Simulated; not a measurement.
# GaCo (Pm-3m): single point, by script

The task is a single point, for GaCo (Pm-3m).

Computed with an electronic-structure code, driven from Python. Level of theory: DFT PBE, plane waves, PAW.

## 1. The structure

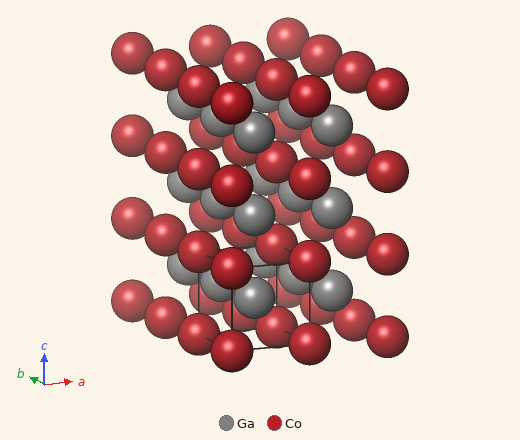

The structure that the script starts from, seen slightly off an axis (gallium grey, cobalt red). 2×3×3 cells are drawn. Atoms on cell faces are repeated.

The script reads gaco.cif:

```cif
data_GaCo
_cell_length_a 2.878000
_cell_length_b 2.878000
_cell_length_c 2.878000
_cell_angle_alpha 90.00000
_cell_angle_beta 90.00000
_cell_angle_gamma 90.00000
_symmetry_space_group_name_H-M 'P 1'
_symmetry_Int_Tables_number 1
loop_
_symmetry_equiv_pos_as_xyz
'x, y, z'
loop_
_atom_site_label
_atom_site_type_symbol
_atom_site_fract_x
_atom_site_fract_y
_atom_site_fract_z
Ga1 Ga    0.500000    0.500000    0.500000
Co2 Co    0.000000    0.000000    0.000000
```

## 2. The script

scf_gaco.py reads:

```python
"""Single point of GaCo."""

from pathlib import Path

import dft
from ase.io import read
import numpy as np

atoms = read("gaco.cif")
gaco = dft.Crystal.from_ase(atoms).moments(Co=1.8)

# settings of the run
setup = gaco.calculation()
setup = setup.functional("pbe")
setup = setup.basis(24 * dft.Ha, xc_grid=2).accuracy("high")
setup = setup.kpoints(8, center="monkhorst-pack")
setup = setup.occupations("tetrahedron")
setup = setup.spin(dft.SpinTreatment.COLLINEAR)
setup = setup.eigensolver("auto", mixed_precision=False).scf(max_iterations=200, self_checks="high")
setup = setup.bader_charges()
setup = setup.density().potential()
setup = setup.electron_localization_function()
setup = setup.output_files(volumetric_format="npy")
def show(event):
    row = event["data"]
    if event["event"] == "scf_iter" and row.get("free_energy_ev") is not None:
        print(f"  iteration {row['iter']:3d}  F = {row['free_energy_ev']:.6f} eV  residual {row['dr2_ev']:.2e}")


res = setup.session().plan().execute(on_event=show)
summary = res.report

energy = summary["free_energy_ev"]
print("GaCo: {:.6f} eV = {:.6f} Ry = {:.6f} Ha".format(energy, energy / 13.605693, energy / 27.211386))
print("Fermi level {:.4f} eV, {} k-points, {} symmetry operations".format(summary["fermi_energy_ev"], summary["n_kpoints"], summary["n_symmetry_ops"]))

print(setup.to_yaml())

charges = res.bader_charges()
for atom in charges.atoms:
    print(f"Bader charge {atom.symbol:2s} {atom.partial_charge_e:+.3f} e")

folder = Path(res.write_results("fields"))
for name in sorted(p.name for p in folder.glob("*.npy")):
    field = np.load(folder / name)
    print(f"{name:16s} {str(field.shape):16s} min {field.min():10.4f}  mean {field.mean():10.4f}  max {field.max():10.4f}")
```

## 3. Running it

Run with:

```
> python scf_gaco.py
```

Output:

```text
  iteration  23  F = -8909.688855 eV  residual 4.05e-09
  iteration  24  F = -8909.688855 eV  residual 4.23e-10
  iteration  25  F = -8909.688854 eV  residual 3.16e-11
RunWarning: the starting moments were not kept: the SCF closed with an absolute magnetisation of 1.8e-5 μB, where they sum to 1.8 μB in size (1 site). That is at most 0.1 of that sum. Measured as dr2_m measures the in/out step, that magnetisation stands 5.7e-10 eV from none, at or under the dr2_threshold of 1.0e-7 eV: [...]
GaCo: -8909.688854 eV = -654.850058 Ry = -327.425029 Ha
Fermi level 16.9959 eV, 20 k-points, 48 symmetry operations
crystal:
  lattice:
    - [2.878, 0.0, 0.0]
    - [0.0, 2.878, 0.0]
    - [0.0, 0.0, 2.878]
  atoms:
    - { symbol: Ga, position: [0.5, 0.5, 0.5] }
    - { symbol: Co, position: [0.0, 0.0, 0.0] }
accuracy: high
basis:
  ecutwfc: 653.073269903712
  xc_grid: 2
kpoints:
  mp_grid:
    grid: [8, 8, 8]
    shift: [0.5, 0.5, 0.5]
hamiltonian:
  xc: pbe
magnetization:
  spin_polarized: true
  per_species:
    Co: 1.8
scf:
  max_iter: 200
  self_checks: high
  occupations:
    method: tetrahedron
  eigensolver:
    kind: auto
    mixed_precision: false
output:
  write_density: true
  write_potential: true
  volumetric_format: npy
  elf: true
  bader: true

Bader charge Ga +0.323 e
Bader charge Co -0.323 e
elf.npy          (27, 27, 27)     min     0.0227  mean     0.2815  max     0.9865
elf_dn.npy       (27, 27, 27)     min     0.0227  mean     0.2815  max     0.9865
elf_up.npy       (27, 27, 27)     min     0.0227  mean     0.2815  max     0.9865
rho.npy          (27, 27, 27)     min     0.2260  mean     1.2585  max    57.2466
rho_spin.npy     (27, 27, 27)     min    -0.0000  mean     0.0000  max     0.0001
v_es.npy         (27, 27, 27)     min   -54.0639  mean     7.9927  max    17.8297
v_tot_dn.npy     (27, 27, 27)     min   -91.8517  mean    -4.5135  max     7.7164
v_tot_up.npy     (27, 27, 27)     min   -91.8517  mean    -4.5135  max     7.7164
```

(Warnings from the package without file and line, shortened.)

Wall time 22 s (1 thread, shared host).

Lines on the test bed's own set-up are left out of the output.

## 4. Size and end state of the run

The report of the run holds:

```
             item        value
SCF cycles in all           25
  k-points solved           20
      plane waves          895
            bands           20
valence electrons           30
 free energy (eV)  -8909.68885
 Fermi level (eV)       16.996
```

## 5. Real-space pictures

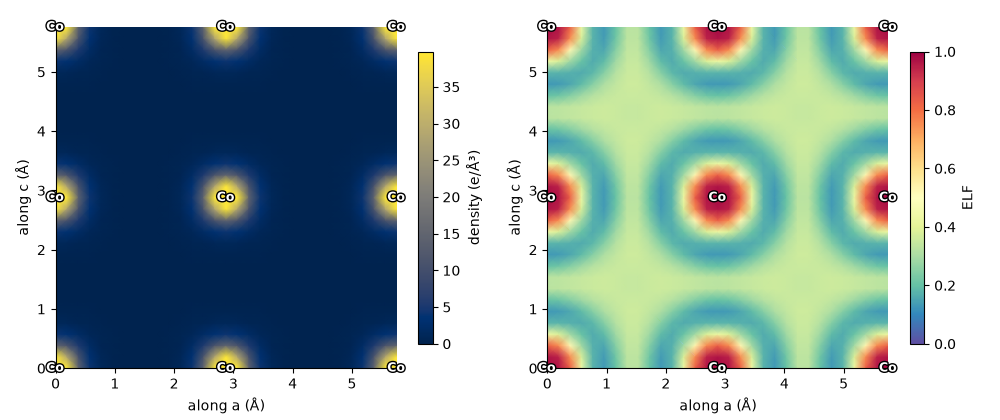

Density (left) and ELF (right) in a lattice plane of the grid's cell (edges 2.88 and 2.88 Å, at 0.000 of the third edge), which holds Co. Only atoms in the plane are labelled; the density scale stops at 39.81 e/Å³. Both are smooth fields of the valence electrons: close to the nuclei they are not physical.

## 6. Outcome

| quantity | value |
| --- | --- |
| free energy | -8909.6889 eV (-4454.8444 eV/atom) |
| gap on the mesh | none |
| moment, net / absolute | 0.00 / 0.00 μB per cell |
| Bader charges | Ga +0.32, Co -0.32 e |

In words: The mesh shows no gap. The starting moments died away: the state reached is non-magnetic. Bader charges stay under 0.4 e, so little charge moves between the atoms. The SCF didn't keep the moments it started from (some shrank, vanished or turned); what is printed is the state reached. For a metal this k-point mesh is coarse: on a finer one energies can move by several to tens of meV an atom and pressures by half a GPa or more, differences at one mesh by less. Only differences from the Fermi energy are physical; the zero of the scale is a convention. The fields are valence quantities on the plane-wave grid; their values near the nuclei depend on the potentials. The starting moments were not kept in at least one run, so it stands on a weaker or other magnetic state than the one typed.
